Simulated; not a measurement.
## TiHg: single-point calculation

System: TiHg (2 atoms in the cell).
Method: DFT PBEsol, scalar-relativistic, plane waves, PAW, no spin polarisation.

The structure derives from an entry of the Crystallography Open Database. Figures and captions count atoms from 1; the log counts them from 0 in places.

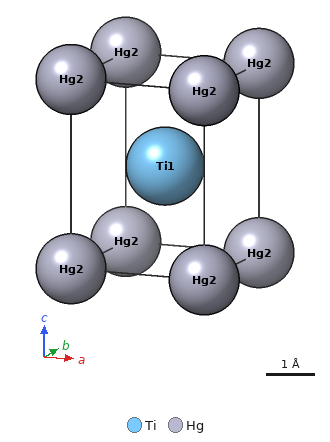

Fig. 1: The input geometry (spheres-only view of the cell of the calculation, seen slightly off an axis; atoms are numbered from 1 in the order of the input). An atom can appear more than once, as a periodic image.

Input
```yaml
crystal:
  lattice:
    - [3.0089988672, 0.0, 0.0]
    - [0.0, 3.0089988672, 0.0]
    - [0.0, 0.0, 4.0409984787]
  atoms:
    - { symbol: Ti, position: [0.5, 0.5, 0.5] }
    - { symbol: Hg, position: [0.0, 0.0, 0.0] }
basis:
  ecutwfc: 420
  ecutrho_ratio: 4
kpoints:
  mp_grid: { grid: [12, 12, 8] }
hamiltonian:
  xc: pbesol
scf:
  occupations: { method: gaussian, width: 0.05 }
output:
  forces: true
  stress: true
  eigenvalues: true
```

Command:
```bash
dft run input.yaml --threads 4 --pin off --max-ram 9216MiB --backend cpu --events-out ev --progress --plain --runs-dir out
```

The program's output
```
Engine: dft, aarch64-unknown-linux-gnu
Pseudopotentials: kind: paw
Pseudopotential: Ti, paw, valence charge 12, recommended cutoff 420 eV (normal), Ti.paw
Pseudopotential: Hg, paw, valence charge 20, recommended cutoff 420 eV (normal), Hg.paw
Functional definition: PBEsol
  exchange = pbesol_x
  correlation = pbesol_c
Crystal: 2 atoms, lattice volume = 36.587 Å³
Basis set: ecut = 420 eV, 709 PW (Γ), exchange–correlation on 48×48×60 points (8 copies of the dense FFT grid, shifted against one another)
Bands: 20, of which v1, the nominal top of the filled ones, is band 16 counted from 1 (15 counted from 0)
Symmetry: 16 space group operations
Space group: P4/mmm (ITA 123), of the structure as read, at distance tolerance 3.3e-5 Å
k-points: 140 of 1152
Non-local potential: Ti, projectors of the file, l = 0: 3, l = 1: 2, l = 2: 3, l = 3: 1
Non-local potential: Hg, projectors of the file, l = 0: 3, l = 1: 2, l = 2: 2, l = 3: 1
PAW form: soft (Blöchl's): semilocal exchange-correlation on the pseudo side does not see the compensation charge
PAW frozen core: Ti, regenerated for the run's functional, and the local potential with it (the file was generated under x = pbe(κ = 0.804, μ = 0.2195149727645171), c = pbe(β = 0.06672455060314922))
PAW frozen core: Hg, regenerated for the run's functional, and the local potential with it (the file was generated under x = pbe(κ = 0.804, μ = 0.2195149727645171), c = pbe(β = 0.06672455060314922))
PAW one-centre angular grid: Ti, 590 points (default); XC on 64 Gauss nodes
PAW one-centre angular grid: Hg, 590 points (default); XC on 64 Gauss nodes
Initial density: superposition of atomic densities (neutral atoms: chi_scale 0, normalization atom), corrected by the library's trained network
Initial wavefunctions: pseudopotential atomic-orbital guess
Functional: x = pbesol(κ = 0.804, μ = 0.12345679012345678), c = pbesol(β = 0.046)
SCF iter   1: F=—  HF=-16142.184370 eV  |F-HF|=—  |Δ(HF+E_count)|=         —  Δρ=8.85e-3  dr2=3.48e-2  ethr=1.77e-3  ⟨swp⟩=4.2  Hψ=10687  notcnv=0
preconditioner: auto → Kerker (q_TF=auto, 2.668 Å⁻¹)  [metal: Δε(μ)=0.011 eV  Ē_g=7.474 eV  σ=0.050 eV  W_gap=0.12  n_scr=14 (ndim 8)  ℏωp=24.6 eV  f_vac=0.000  D(μ)=2.82/eV (n_scr^D=28)]
SCF iter   2: F=—  HF=-16142.177876 eV  |F-HF|=—  |Δ(HF+E_count)|=   6.49e-3  Δρ=2.00e-3  dr2=1.13e-3  ethr=1.09e-4  ⟨swp⟩=2.0  Hψ=4594  notcnv=0  defer=9
SCF iter   3: F=—  HF=-16142.177665 eV  |F-HF|=—  |Δ(HF+E_count)|=   2.11e-4  Δρ=9.01e-4  dr2=2.52e-4  ethr=3.54e-6  ⟨swp⟩=2.5  Hψ=3898  notcnv=0  defer=9
SCF iter   4: F=—  HF=-16142.177619 eV  |F-HF|=—  |Δ(HF+E_count)|=   4.52e-5  Δρ=1.64e-4  dr2=1.35e-5  ethr=7.88e-7  ⟨swp⟩=2.0  Hψ=3922  notcnv=0  defer=9
SCF iter   5: F=—  HF=-16142.177620 eV  |F-HF|=—  |Δ(HF+E_count)|=   9.51e-7  Δρ=5.39e-5  dr2=1.71e-6  ethr=4.23e-8  ⟨swp⟩=2.0  Hψ=3215  notcnv=0  defer=9
SCF iter   6: F=—  HF=-16142.177620 eV  |F-HF|=—  |Δ(HF+E_count)|=   5.08e-7  Δρ=2.09e-5  dr2=2.41e-7  ethr=5.34e-9  ⟨swp⟩=2.3  Hψ=3848  notcnv=0  defer=9
SCF iter   7: F=-16142.177620 eV  HF=-16142.177620 eV  |F-HF|=2.68e-9  |Δ(HF+E_count)|=   4.26e-8  Δρ=3.77e-6  dr2=5.69e-9  ethr=3.13e-10  ⟨swp⟩=5.2  Hψ=10922  notcnv=0
SCF 1 converged in 7 iterations: F = -16142.177620 eV  dr2 = 5.69e-9
  greatest PAW one-centre occupation: 1.000 electrons in one spin orbital (limit 2), on the Hg atom at site 1 (counted from 0), in its partial waves of l = 0
SCF converged after 7 iterations
Free energy (F): -16142.177620 eV
Harris-Foulkes:  -16142.177620 eV  (|F-HF|=2.68e-9)
Internal energy: -16142.174195 eV  (E = F + TS)
E sigma→0 (E₀):  -16142.175908 eV
Entropy (-TS):   -0.003424 eV (-1.712 meV/atom)
Fermi energy:    16.408131 eV
--- Per-component energies (eV) ---
  E_band       = -490.070887
  E_kinetic    = 875.710664
  E_local      = -3134.070716  (includes V_loc(G=0)·N_el)
  E_nonlocal   = 82.993115
  E_hartree    = 1340.499690
  E_xc         = -317.139072
  E_vxc        = -385.236512  (∫ρ·V_xc dr)
  E_paw        = -10820.889886  (= ΣΔE_a)
  E_vpaw       = -610.467541  (= ΣTr[D̂ρ^β])
  E_aug_tail   = 0.000997  (compensation charges beyond the density's cutoff)
  E_ewald      = -4169.747023
  E_core_change = 0.468036  (= ΣΔE_core)
  E_smearing   = -0.003424  (= −TS)
  E_closure    = 0.000000  (closes the sum)
  Σ components = -16142.177620   (vs F -16142.177620, Δ=0.00e0)
--- Forces (eV/Å), atoms counted from 1 ---
  atom   1  Ti     0.00000000     0.00000000     0.00000000
  atom   2  Hg    -0.00000000     0.00000000     0.00000000
  max |Σ_I F_I| component: 4.73e-29 eV/Å
--- Stress (GPa, compression-positive) ---
       -2.857736       0.000000       0.000000
        0.000000      -2.857736       0.000000
        0.000000       0.000000      -3.042769
  P = ⅓ Tr σ = -2.9194 GPa (-29.194 kbar)
--- Band table (eV; the first three rows and the last of 140) ---
  k-point 0: bands = ["-99.0244", "-47.3841", "-47.3596", "-47.3596", "-40.3989", "-16.9024", "-16.5489", "-16.5489", "7.0372", "7.9044", "8.3817", "9.4673", "9.4673", "9.9501", "15.9873", "16.1385", "17.6502", "18.3982", "18.3982", "18.9344"]
  k-point 1: bands = ["-99.0244", "-47.3843", "-47.3596", "-47.3596", "-40.3987", "-16.9052", "-16.5489", "-16.5489", "7.1477", "7.9152", "8.4821", "9.4737", "9.4737", "9.9527", "15.5587", "15.9438", "17.4542", "18.2683", "18.2683", "18.9238"]
  k-point 2: bands = ["-99.0244", "-47.3846", "-47.3596", "-47.3596", "-40.3981", "-16.9120", "-16.5491", "-16.5491", "7.4059", "7.9415", "8.8244", "9.4893", "9.4893", "9.9592", "14.1382", "15.8399", "17.2821", "17.9848", "17.9848", "18.8984"]
  k-point 139: bands = ["-99.0220", "-47.4021", "-47.4021", "-47.3772", "-40.3440", "-16.8594", "-16.7799", "-16.7799", "8.0751", "8.6187", "8.6187", "9.7683", "10.6696", "14.3639", "14.7324", "14.7324", "17.7002", "18.0400", "19.6449", "22.1780"]
```

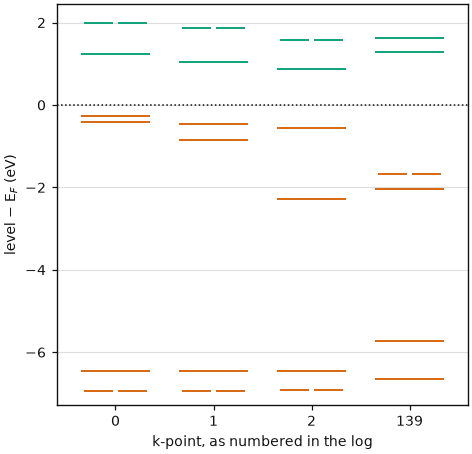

Fig. 2: Kohn–Sham levels near the Fermi level (dotted) at the few k-points that the log prints; levels within 0.02 eV of each other stand side by side. The system is metallic on the full mesh.

Results in brief

| quantity | value |
| --- | --- |
| outcome | converged |
| space group (tolerance 0.01 Å) | P4/mmm (123) |
| electrons treated | 32 |
| free energy | −16142.1776 eV |
| Fermi energy | 16.408 eV |
| gap on the k-point mesh | none (metallic) |
| pressure | −2.92 GPa |
| largest force (length of the vector) | under 0.001 eV/Å |
| hardware | 4 threads of Arm Neoverse V1, 24 GiB of memory available, shared host |
| wall time | 2 s (CPU time 5.8 s) |
| peak memory | 0.4 GiB |

Remarks

Spin–orbit coupling is left out, which matters for Hg.
